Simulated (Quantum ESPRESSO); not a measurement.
# ZnSe (Stilleite): modes at Γ and the response to a field

Aim: the zone-centre modes of ZnSe (Stilleite).

Calculated with Quantum ESPRESSO 7.5; DFT LDA, scalar-relativistic, plane waves, PseudoDojo norm-conserving pseudopotentials.

**Measured values to reproduce.**

“Phonon-based partition of (ZnSe-like) semiconductor mixed crystals on approach to their pressure-induced structural transition” (2020, arxiv:2008.07187) quotes from earlier work for ZnSe, zincblende (pure ZnSe, earlier work): Raman mode (TO) about 207 cm⁻¹ [Literature Raman frequency quoted as a normalising parameter in the cross-section model].

## (1) The structure

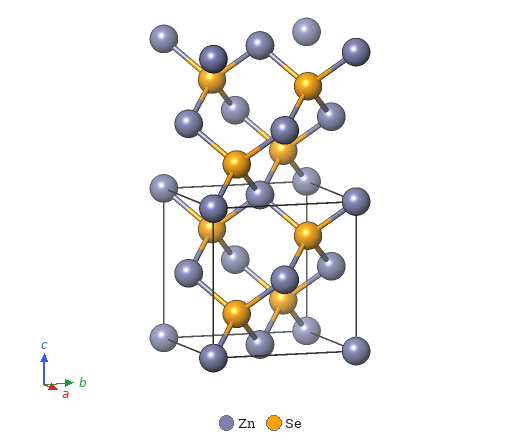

The cell as given, slightly off an axis (zinc blue, selenium orange). 1×1×2 cells are drawn. This picture shows the conventional cell, with its axes. Bonds to atoms that aren't drawn are left out. Some periodic images of atoms are drawn too.

## (2) A first look

Before anything dear is run, a loose run with smearing shows whether this is a metal and how far the cell is from rest.

The input, probe.in:

```
&CONTROL
  calculation = 'scf'
  prefix      = 'x'
  outdir      = './tmp'
  pseudo_dir  = './pseudo'
  tprnfor     = .true.
  tstress     = .true.
  verbosity   = 'high'
/
&SYSTEM
  ibrav       = 2
  celldm(1)   = 10.71021178
  nat         = 2
  ntyp        = 2
  ecutwfc     = 95.0
  occupations = 'smearing'
  smearing    = 'gaussian'
  degauss     = 0.01
/
&ELECTRONS
  conv_thr         = 1.0d-07
  mixing_beta      = 0.7
  electron_maxstep = 100
/
ATOMIC_SPECIES
 Zn     65.3800  Zn.upf
 Se     78.9710  Se.upf
ATOMIC_POSITIONS crystal
 Zn     0.000000000   0.000000000   0.000000000
 Se     0.250000000   0.250000000   0.250000000
K_POINTS automatic
 6 6 6 0 0 0
```

Command:

```console
$ OMP_NUM_THREADS=1 mpirun -n 4 pw.x -nk 4 -in probe.in > probe.out
```

Log:

```text
[banners, grids, parts of the stress and lines that vanish by symmetry left out]
Program PWSCF v.7.5
     bravais-lattice index     =            2
     lattice parameter (alat)  =      10.7102  a.u.
[...]
kinetic-energy cutoff     =      95.0000  Ry
     charge density cutoff     =     380.0000  Ry
     scf convergence threshold =      1.0E-07
[...]
Exchange-correlation= SLA  PW   NOGX NOGC
                           (   1   4   0   0   0   0   0)
[...]
24 Sym. Ops. (no inversion) found
[...]
(     0          1          0      )
                  (     0          0          1      )
[...]
(  0.0000000  1.0000000  0.0000000 )
                  (  0.0000000  0.0000000  1.0000000 )
[...]
(     1          0         -1      )
                  (     0          0         -1      )
[...]
(  0.0000000  1.0000000  0.0000000 )
[...]
(    -1          0          1      )
                  (    -1          0          0      )
[...]
(  0.0000000  0.0000000  1.0000000 )
                  (  0.0000000 -1.0000000  0.0000000 )
[...]
number of k points=    16  Gaussian smearing, width (Ry)=  0.0100
[...]
End of self-consistent calculation
[...]
the Fermi energy is     8.5931 ev
!    total energy              =    -660.30156404 Ry
[...]
convergence has been achieved in   7 iterations
[...]
atom    1 type  1   force =     0.00000000    0.00000000    0.00000000
     atom    2 type  2   force =     0.00000000    0.00000000    0.00000000
[...]
Total force =     0.000000     Total SCF correction =     0.000000
[...]
total   stress  (Ry/bohr**3)                   (kbar)     P=      -35.04
[...]
XML data file, charge density, pseudopotentials, collected wavefunctions

   JOB DONE.
```

It took 6.1 s on 4 MPI ranks of Arm Neoverse V2, shared host.

Numbers from this step:

| Property | Result |
| --- | --- |
| volume per atom | 22.76 Å³ |
| pressure | -3.504 GPa |
| gap on the k-mesh | 1.028 eV |

A gap of 1.0 eV opens on this mesh, so the crystal is taken as an insulator; the start stands at -3.5 GPa.

## (3) Relaxing the cell and atoms

The relaxation runs at a cutoff a fifth above that of the response, since stress converges more slowly with the basis than frequencies do. Forces and stress are brought to rest with tight thresholds.

The input, relax.in:

```
&CONTROL
  calculation   = 'vc-relax'
  prefix        = 'x'
  outdir        = './tmp'
  pseudo_dir    = './pseudo'
  tprnfor       = .true.
  tstress       = .true.
  forc_conv_thr = 2.0d-05
  etot_conv_thr = 1.0d-07
  nstep         = 40
/
&SYSTEM
  ibrav       = 2
  celldm(1)   = 10.71021178
  nat         = 2
  ntyp        = 2
  ecutwfc     = 114
  occupations = 'fixed'
  nbnd        = 20
/
&ELECTRONS
  conv_thr         = 1.0d-11
  mixing_beta      = 0.7
  electron_maxstep = 100
/
&IONS
/
&CELL
  press_conv_thr = 0.2
/
ATOMIC_SPECIES
 Zn     65.3800  Zn.upf
 Se     78.9710  Se.upf
ATOMIC_POSITIONS crystal
 Zn     0.000000000   0.000000000   0.000000000
 Se     0.250000000   0.250000000   0.250000000
K_POINTS automatic
 8 8 8 0 0 0
```

Command:

```console
$ OMP_NUM_THREADS=1 mpirun -n 4 pw.x -nk 4 -in relax.in > relax.out
```

Log:

```text
[banners, grids, parts of the stress and lines that vanish by symmetry left out]
[banner, memory and clock lines left out]
Program PWSCF v.7.5

[...]
kinetic-energy cutoff     =     114.0000  Ry
     charge density cutoff     =     456.0000  Ry
     scf convergence threshold =      1.0E-11
[...]
energy convergence thresh.=      1.0E-07
     force convergence thresh. =      2.0E-05
     press convergence thresh. =      2.0E-01
     Exchange-correlation= SLA  PW   NOGX NOGC
                           (   1   4   0   0   0   0   0)
[...]
24 Sym. Ops. (no inversion) found
[...]
number of k points=    29
[...]
End of self-consistent calculation
[...]
highest occupied, lowest unoccupied level (ev):     8.0662    9.0962
!    total energy              =    -660.30205171 Ry
[...]
convergence has been achieved in  10 iterations
[...]
atom    1 type  1   force =     0.00000000   -0.00000000   -0.00000000
     atom    2 type  2   force =    -0.00000000    0.00000000    0.00000000
     Total force =     0.000000     Total SCF correction =     0.000000
[...]
total   stress  (Ry/bohr**3)                   (kbar)     P=      -35.06
[...]
number of bfgs steps    =   0
[...]
CELL_PARAMETERS (alat= 10.71021178)
[...]
ATOMIC_POSITIONS (crystal)
Zn              -0.0000000000       -0.0000000000        0.0000000000
Se               0.2500000000        0.2500000000        0.2500000000
[...]
New effective cutoffs (rho, wfc):  461.15  115.35
[...]
End of self-consistent calculation
[...]
highest occupied, lowest unoccupied level (ev):     8.3431    9.4449
!    total energy              =    -660.30315788 Ry
[...]
convergence has been achieved in   6 iterations
[...]
atom    1 type  1   force =    -0.00000000    0.00000000    0.00000000
     atom    2 type  2   force =    -0.00000000   -0.00000000    0.00000000
     Total force =     0.000000     Total SCF correction =     0.000000
[...]
total   stress  (Ry/bohr**3)                   (kbar)     P=      -24.40
[...]
number of bfgs steps    =   1
[...]
CELL_PARAMETERS (alat= 10.71021178)
[...]
ATOMIC_POSITIONS (crystal)
Zn               0.0000000000        0.0000000000       -0.0000000000
Se               0.2500000000        0.2500000000        0.2500000000
[...]
New effective cutoffs (rho, wfc):  469.55  117.46
[...]
End of self-consistent calculation
[...]
highest occupied, lowest unoccupied level (ev):     8.7724    9.9848
!    total energy              =    -660.30401543 Ry
[...]
convergence has been achieved in  10 iterations
[...]
atom    1 type  1   force =    -0.00000000   -0.00000000   -0.00000000
     atom    2 type  2   force =     0.00000000    0.00000000    0.00000000
     Total force =     0.000000     Total SCF correction =     0.000000
[...]
total   stress  (Ry/bohr**3)                   (kbar)     P=       -6.43
[...]
number of bfgs steps    =   2
[...]
CELL_PARAMETERS (alat= 10.71021178)
[...]
ATOMIC_POSITIONS (crystal)
[...]
New effective cutoffs (rho, wfc):  472.54  118.20
[...]
End of self-consistent calculation
[...]
highest occupied, lowest unoccupied level (ev):     8.9262   10.1781
!    total energy              =    -660.30407256 Ry
[...]
convergence has been achieved in   8 iterations
[...]
atom    1 type  1   force =     0.00000000    0.00000000    0.00000000
     atom    2 type  2   force =     0.00000000    0.00000000    0.00000000
     Total force =     0.000000     Total SCF correction =     0.000000
[...]
total   stress  (Ry/bohr**3)                   (kbar)     P=        0.44
[...]
number of bfgs steps    =   3
[...]
CELL_PARAMETERS (alat= 10.71021178)
[...]
ATOMIC_POSITIONS (crystal)
[...]
New effective cutoffs (rho, wfc):  472.35  118.15
[...]
End of self-consistent calculation
[...]
highest occupied, lowest unoccupied level (ev):     8.9163   10.1657
!    total energy              =    -660.30407282 Ry
[...]
convergence has been achieved in   6 iterations
[...]
atom    1 type  1   force =     0.00000000    0.00000000   -0.00000000
     atom    2 type  2   force =    -0.00000000   -0.00000000   -0.00000000
     Total force =     0.000000     Total SCF correction =     0.000000
[...]
total   stress  (Ry/bohr**3)                   (kbar)     P=       -0.01
[...]
number of bfgs steps    =   4
[...]
small trust_radius: resetting bfgs history
[...]
CELL_PARAMETERS (alat= 10.71021178)
[...]
ATOMIC_POSITIONS (crystal)
[...]
New effective cutoffs (rho, wfc):  472.35  118.15
[...]
End of self-consistent calculation
[...]
highest occupied, lowest unoccupied level (ev):     8.9164   10.1657
!    total energy              =    -660.30407282 Ry
[...]
convergence has been achieved in   2 iterations
[...]
atom    1 type  1   force =    -0.00000000   -0.00000000   -0.00000000
     atom    2 type  2   force =     0.00000000    0.00000000   -0.00000000
     Total force =     0.000000     Total SCF correction =     0.000000
[...]
total   stress  (Ry/bohr**3)                   (kbar)     P=       -0.00
[...]
bfgs converged in   6 scf cycles and   5 bfgs steps
[...]
End of BFGS Geometry Optimization
     Final enthalpy           =    -660.3040728186 Ry
     File ./tmp/x.bfgs deleted, as requested
[...]
CELL_PARAMETERS (alat= 10.71021178)
[...]
ATOMIC_POSITIONS (crystal)
Zn              -0.0000000000        0.0000000000       -0.0000000000
Se               0.2500000000        0.2500000000        0.2500000000
[...]
Final scf calculation at the relaxed structure.
[...]
kinetic-energy cutoff     =     114.0000  Ry
     charge density cutoff     =     456.0000  Ry
     scf convergence threshold =      1.0E-13
[...]
press convergence thresh. =      2.0E-01
     Exchange-correlation= SLA  PW   NOGX NOGC
                           (   1   4   0   0   0   0   0)
[...]
24 Sym. Ops. (no inversion) found
[...]
number of k points=    29
[...]
End of self-consistent calculation
[...]
highest occupied, lowest unoccupied level (ev):     8.9164   10.1658
!    total energy              =    -660.30406538 Ry
[...]
convergence has been achieved in  12 iterations
[...]
atom    1 type  1   force =    -0.00000000   -0.00000000   -0.00000000
     atom    2 type  2   force =     0.00000000    0.00000000    0.00000000
     Total force =     0.000000     Total SCF correction =     0.000000
[...]
total   stress  (Ry/bohr**3)                   (kbar)     P=       -0.02
[...]
XML data file, charge density, pseudopotentials, collected wavefunctions
```

It took 2 min on 4 MPI ranks.

Relaxation path:

| step | energy less that of the first step (eV) | largest force (eV/Å) | pressure (GPa) | volume (Å³) |
| --- | --- | --- | --- | --- |
| 1 | 0.0000 | 0.0000 | -3.51 | 45.51 |
| 2 | -0.0150 | 0.0000 | -2.44 | 44.70 |
| 3 | -0.0267 | 0.0000 | -0.64 | 43.51 |
| 4 | -0.0275 | 0.0000 | 0.04 | 43.10 |
| 5 | -0.0275 | 0.0000 | 0.00 | 43.12 |
| 6 | -0.0275 | 0.0000 | 0.00 | 43.12 |
| 7 | -0.0274 | 0.0000 | 0.00 | 43.12 |

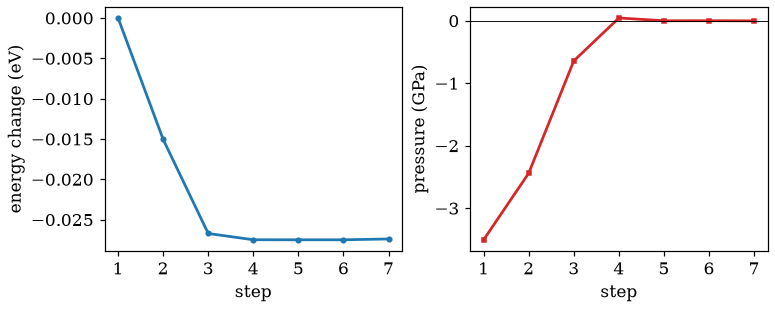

Energy and pressure along the relaxation.

```
conventional cell, symmetrised  before  after  change
                         a (Å)   5.668  5.567  -1.8 %
                         b (Å)   5.668  5.567  -1.8 %
                         c (Å)   5.668  5.567  -1.8 %
              volume (Å³/atom)   22.76  21.56  -5.3 %
```

Final coordinates:

```
CELL_PARAMETERS angstrom
-2.78331 0.00000 2.78331
0.00000 2.78331 2.78331
-2.78331 2.78331 0.00000
ATOMIC_POSITIONS crystal
Zn 0.00000 0.00000 0.00000
Se 0.25000 0.25000 0.25000
```

The last row of the table of steps is pw.x's closing run on a basis chosen anew for the final cell, so its energy can jump.

This step gave:

```
volume per atom   : 21.56 Å³
pressure          : -0.002 GPa
gap on the k-mesh : 1.249 eV
```

The volume changes by -5.3 % from the cell with which this run began.

## (4) Self-consistent run for the response

The response is built on this ground state, so it is converged far tighter than an energy would need. With a gap, occupations are fixed, which also allows the response to an electric field.

The input, scf.in:

```
&CONTROL
  calculation = 'scf'
  prefix      = 'x'
  outdir      = './tmp'
  pseudo_dir  = './pseudo'
  tprnfor     = .true.
  tstress     = .true.
/
&SYSTEM
  ibrav       = 2
  celldm(1)   = 10.51940265
  nat         = 2
  ntyp        = 2
  ecutwfc     = 95.0
  occupations = 'fixed'
  nbnd        = 20
/
&ELECTRONS
  conv_thr         = 1.0d-12
  mixing_beta      = 0.7
  electron_maxstep = 100
/
ATOMIC_SPECIES
 Zn     65.3800  Zn.upf
 Se     78.9710  Se.upf
ATOMIC_POSITIONS crystal
 Zn     0.000000000   0.000000000   0.000000000
 Se     0.250000000   0.250000000   0.250000000
K_POINTS automatic
 8 8 8 0 0 0
```

Command:

```console
$ OMP_NUM_THREADS=1 mpirun -n 4 pw.x -nk 4 -in scf.in > scf.out
```

Log:

```text
[banners, grids, parts of the stress and lines that vanish by symmetry left out]
[banner, memory and clock lines left out]
Program PWSCF v.7.5

[...]
kinetic-energy cutoff     =      95.0000  Ry
     charge density cutoff     =     380.0000  Ry
     scf convergence threshold =      1.0E-12
[...]
Exchange-correlation= SLA  PW   NOGX NOGC
                           (   1   4   0   0   0   0   0)
[...]
24 Sym. Ops. (no inversion) found
[...]
number of k points=    29
[...]
End of self-consistent calculation
[...]
highest occupied, lowest unoccupied level (ev):     8.9164   10.1658
!    total energy              =    -660.30402769 Ry
[...]
convergence has been achieved in  11 iterations
[...]
atom    1 type  1   force =     0.00000000    0.00000000    0.00000000
     atom    2 type  2   force =    -0.00000000    0.00000000   -0.00000000
     Total force =     0.000000     Total SCF correction =     0.000000
[...]
total   stress  (Ry/bohr**3)                   (kbar)     P=       -0.02
[...]
XML data file, charge density, pseudopotentials, collected wavefunctions
```

Wall time 14 s (4 MPI ranks).

The cell stands at -0.002 GPa, close enough for phonons.

[end of part 1 of 2]

[Host names and launcher messages were left out of these logs when they were recorded.]

[Logs are printed without paths, hosts, clocks, repeated set-up lines and the standing remarks that a program may print on its own settings, such as how far it seeks lower states.]

[Hosts, paths, dates, database ids (printed as entryN), source tags and the programs' standing remarks are cut or masked in the printed files.]
